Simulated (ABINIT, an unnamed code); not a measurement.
# Quasiparticle gap of KRb2InF6 (Fm-3m) in ABINIT, part 3 of 3

Aim: the G0W0 gap of KRb2InF6 (Fm-3m) on LDA, step by step.

ABINIT 10.8.3; LDA and many-body steps on it, plane waves. Known limits of the many-body steps: not at the basis limit; no spin-orbit coupling; coarse k mesh.

So far. Step 4 (Empty states on the mesh, 2×2×2 mesh, 472 bands): On this mesh the gap is 5.266 eV. Step 5 (Screening, 2×2×2 mesh, 430 bands, screening to 217.7 eV): Local fields lower ε∞ by 10 %. On a Γ-centred mesh this coarse the value itself is usually too large, while a short band sum pulls it down.

## 6. Self-energy, 2×2×2 mesh, 430 bands, screening to 217.7 eV

The self-energy is evaluated for the states that the input lists, and the levels follow from it, in one-shot runs by the linearised quasiparticle equation.

This step: G0W0 on LDA, plane waves, norm-conserving pseudopotentials.

The input, run.abi:

```
acell 3*1.0 Angstrom
rprim 
  -0.000000000000 4.545515000000 4.545515000000
  4.545515000000 -0.000000000000 4.545515000000
  4.545515000000 4.545515000000 -0.000000000000
ntypat 4
znucl 19 37 49 9
natom 10
typat 1 2 2 3 4 4 4 4 4 4
xred 
  0.500000000000 0.500000000000 0.500000000000
  0.250000000000 0.250000000000 0.250000000000
  0.750000000000 0.750000000000 0.750000000000
  0.000000000000 -0.000000000000 -0.000000000000
  0.228000000000 0.228000000000 0.772000000000
  0.772000000000 0.772000000000 0.228000000000
  0.772000000000 0.228000000000 0.228000000000
  0.228000000000 0.772000000000 0.772000000000
  0.228000000000 0.772000000000 0.228000000000
  0.772000000000 0.228000000000 0.772000000000
pp_dirpath "pseudos"
pseudos "K.upf, Rb.upf, In.upf, F.upf"
ecut 36
ngkpt 2 2 2
nshiftk 1
shiftk 0 0 0
kptopt 1
chksymbreak 0
istwfk *1
occopt 1
irdwfk 1
optdriver 4
nband 430
gwcalctyp 0
ecutsigx 36
symsigma 1
nkptgw 2
kptgw 
  0.5000000000 0.0000000000 0.0000000000
  0.0000000000 0.0000000000 0.0000000000
bdgw 
  44 47
  43 48
ecuteps 8
irdscr 1
ppmodel 1
indata_prefix "in"
outdata_prefix "out"
tmpdata_prefix "tmp"
```

Launch:

```console
$ OMP_NUM_THREADS=1 mpirun -n 8 abinit run.abi > log
```

Numbers of over 12 decimals in the logs are rounded to 6 here.

Log:

```text
.Version 10.8.3 of ABINIT. v10.8.2 released Aug 2026.

 Symmetries : space group Fm -3 m (#225); Bravais cF (face-center cubic)
[... echo of the input left out ...]
== DATASET  1 ==================================================================
-   mpi_nproc: 8, omp_nthreads: 1 (-1 if OMP is not activated)

--- !DatasetInfo
iteration_state: {dtset: 1, }
dimensions: {natom: 10, nkpt: 3, mband: 430, nsppol: 1, nspinor: 1, nspden: 1, mpw: 13107, }
cutoff_energies: {ecut:  36.0, pawecutdg:  -1.0, }
electrons: {nelect:   9.00000000E+01, charge:   0.00000000E+00, occopt:   1.00000000E+00, tsmear:   1.00000000E-02, }

 SIGMA: Calculation of the GW corrections

 Based on a program developped by R.W. Godby, V. Olevano, G. Onida, and L. Reining.
 Incorporated in ABINIT by V. Olevano, G.-M. Rignanese, and M. Torrent.
.Using double precision arithmetic ; gwpc =  8

[... cell and pseudopotentials left out ...]
--------------------------------------------------------------------------------

 ==== K-mesh for the wavefunctions ====
 Number of points in the irreducible wedge :     3
[... list of points left out ...]
 Together with 48 symmetry operations and time-reversal symmetry
 yields     8 points in the full Brillouin Zone.

 ==== Q-mesh for screening function ====
 Number of points in the irreducible wedge :     3
[... list of points left out ...]
 Together with 48 symmetry operations and time-reversal symmetry
 yields     8 points in the full Brillouin Zone.

 vcoul_init : cutoff-mode = AUXILIARY_FUNCTION
 q-points for optical limit:   1
     1)      0.000010    0.000020    0.000030
 setmesh: FFT mesh size selected  =    72x   72x   72
          total number of points  =       373248

 Number of electrons calculated from density =   90.0000; Expected =   90.0000
 average of density, n =  0.071001
 r_s =    1.4981
 omega_plasma =   25.7033 [eV]

 === KS Band Gaps ===
  >>>> For spin  1
   Minimum direct gap =   5.3583 [eV], located at k-point      :   0.0000  0.0000  0.0000
   Fundamental gap    =   5.2661 [eV], Top of valence bands at :   0.5000  0.0000  0.0000
                                       Bottom of conduction at :   0.0000  0.0000  0.0000
 SIGMA fundamental parameters:
 PLASMON POLE MODEL  1
 number of plane-waves for SigmaX                13107
 number of plane-waves for SigmaC and W           1363
 number of plane-waves for wavefunctions         13107
 number of bands                                   430
 number of independent spin polarizations            1
 number of spinorial components                      1
 number of k-points in IBZ                           3
 number of q-points in IBZ                           3
 number of symmetry operations                      48
 number of k-points in BZ                            8
 number of q-points in BZ                            8
 number of frequencies for dSigma/dE                 9
 frequency step for dSigma/dE [eV]                0.25
 number of omega for Sigma on real axis              0
 max omega for Sigma on real axis  [eV]           0.00
 zcut for avoiding poles [eV]                     0.10

 EPSILON^-1 parameters (SCR file):
 dimension of the eps^-1 matrix on file           1363
 dimension of the eps^-1 matrix used              1363
 number of plane-waves for wavefunctions         13107
 number of bands                                   430
 number of q-points in IBZ                           3
 number of frequencies                               2
 number of real frequencies                          1
 number of imag frequencies                          1

 matrix elements of self-energy operator (all in [eV])

 Perturbative Calculation

--- !SelfEnergy_ee
iteration_state: {dtset: 1, }
kpoint     : [   0.500,    0.000,    0.000, ]
spin       : 1
KS_gap     :    6.662
QP_gap     :   10.620
Delta_QP_KS:    3.958
data: !SigmaeeData |
     Band     E0 <VxcDFT>   SigX SigC(E0)      Z dSigC/dE  Sig(E)    E-E0       E
       44  -1.439 -23.263 -30.029   4.731   0.808  -0.238 -24.907  -1.644  -3.084
       45  -1.439 -23.263 -30.029   4.731   0.808  -0.238 -24.907  -1.644  -3.084
       46   5.222 -15.623 -10.574  -2.376   0.866  -0.155 -13.309   2.314   7.536
       47   6.491 -10.257  -5.455  -2.656   0.887  -0.127  -8.352   1.904   8.395

--- !SelfEnergy_ee
iteration_state: {dtset: 1, }
kpoint     : [   0.000,    0.000,    0.000, ]
spin       : 1
KS_gap     :    5.358
QP_gap     :    9.164
Delta_QP_KS:    3.806
data: !SigmaeeData |
     Band     E0 <VxcDFT>   SigX SigC(E0)      Z dSigC/dE  Sig(E)    E-E0       E
       43  -1.531 -22.100 -29.597   5.171   0.799  -0.251 -23.959  -1.859  -3.390
       44  -1.531 -22.100 -29.597   5.171   0.799  -0.251 -23.959  -1.859  -3.390
       45  -1.531 -22.100 -29.597   5.171   0.799  -0.251 -23.959  -1.859  -3.390
       46   3.827 -11.717  -6.952  -2.561   0.884  -0.132  -9.769   1.947   5.774
       47   7.409  -8.254  -3.378  -2.716   0.901  -0.110  -6.308   1.947   9.355
       48   7.409  -8.254  -3.378  -2.716   0.901  -0.110  -6.308   1.947   9.355

== END DATASET(S) ==============================================================
================================================================================

 -outvars: echo values of variables after computation  --------
           etotal      0.0000000000E+00
            nband         430
             nkpt           3
          spgroup         225
 [... the other variables as echoed above ...]

 Calculation completed.
```

Numbers from this step:

- G0W0 gap on the points computed: 8.858 eV
- starting gap on the mesh: 5.266 eV
- k of the valence top: 0.5, 0, 0
- k of the conduction bottom: 0, 0, 0
- Z at the valence top: 0.808
- Z at the conduction bottom: 0.884
- least direct G0W0 gap on the computed points: 9.164 eV

The gap on the mesh goes from 5.27 eV to 8.86 eV, a correction of +3.59 eV.

Limits: finite bands, cutoff and mesh; no spin-orbit coupling; coarse k mesh. v1 is the top filled band, c1 the lowest empty one. The levels before and after the correction (eV, zero at the valence-band top of each column):

```
           conduction bottom  valence top
Kohn-Sham               5.27         0.00
     G0W0               8.86         0.00
```

```
                     level  energy (eV)
Kohn-Sham  (0.5 0 0) v2-v1        0.000
Kohn-Sham     (0.5 0 0) c1        6.662
Kohn-Sham     (0.5 0 0) c2        7.930
Kohn-Sham          Γ v3-v1       -0.092
Kohn-Sham             Γ c1        5.266
Kohn-Sham          Γ c2-c3        8.848
     G0W0  (0.5 0 0) v2-v1        0.000
     G0W0     (0.5 0 0) c1       10.620
     G0W0     (0.5 0 0) c2       11.479
     G0W0          Γ v3-v1       -0.306
     G0W0             Γ c1        8.858
     G0W0          Γ c2-c3       12.439
```

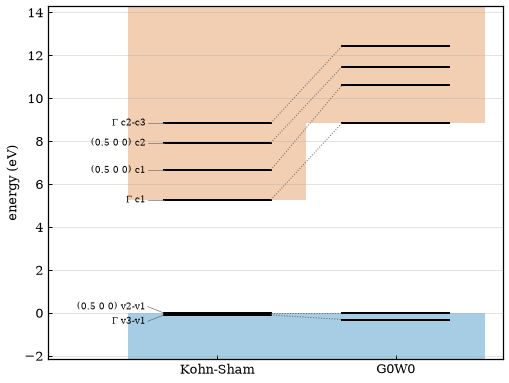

Levels before and after the correction. Shaded: valence and conduction bands.

## 8. What came out

| Quantity | Value |
| --- | --- |
| LDA gap | 5.27 eV, indirect |
| G0W0 gap on the mesh | 8.86 eV |
| GW settings | 2×2×2 mesh, 430 bands, screening to 217.7 eV, Godby-Needs plasmon pole |
| known limits | not at the basis limit; no spin-orbit coupling; coarse k mesh |

In words: G0W0 moves the gap on the mesh from 5.27 eV to 8.86 eV (+3.59 eV), with Z of 0.81 and 0.88 at the edges. Local fields lower the RPA ε∞ on this mesh from 2.31 to 2.08; a Γ-centred mesh this coarse tends to raise both, most where the direct gap is narrow, while a short band sum lowers them. Only 2 of the mesh's irreducible points were corrected, so a valley elsewhere could overtake. The dearest step here is «empty states on the mesh». Bands and cutoff are finite, so the gap is not at the basis limit. The miss can reach some tenths of an eV and take either sign; the mesh is an error of its own. In the G0W0 run levels were corrected at 2 k points alone, so a gap called «on the mesh» is the least over those, and an edge elsewhere would be missed. The 2×2×2 mesh is coarse for this cell, which bears on the long-range parts of exchange and screening. The many-body steps are scalar-relativistic: spin-orbit coupling is not in them.

[Paths, hosts, dates, memory and timing lines, banners, echoed tables and standing remarks are left out of the program output.]

[Logs are printed without paths, hosts, clocks, repeated set-up lines and the standing remarks that a program may print on its own settings, such as how far it seeks lower states.]

[Runs of the session that timed out or met a known fault of the program may be left out.]

[Hosts, paths, dates, database ids (printed as entryN), source tags and the programs' standing remarks are cut or masked in the printed files.]

[G0W0 gaps are taken among the corrected bands and points alone; a level outside them can change the order at an edge.]

[Where the unnamed code stands beside ABINIT at settings called matched, ABINIT's density can come from a denser mesh and the files from another edition; pairs whose starting gaps differed by over 0.03 eV were left out, so agreement reads better than it is.]
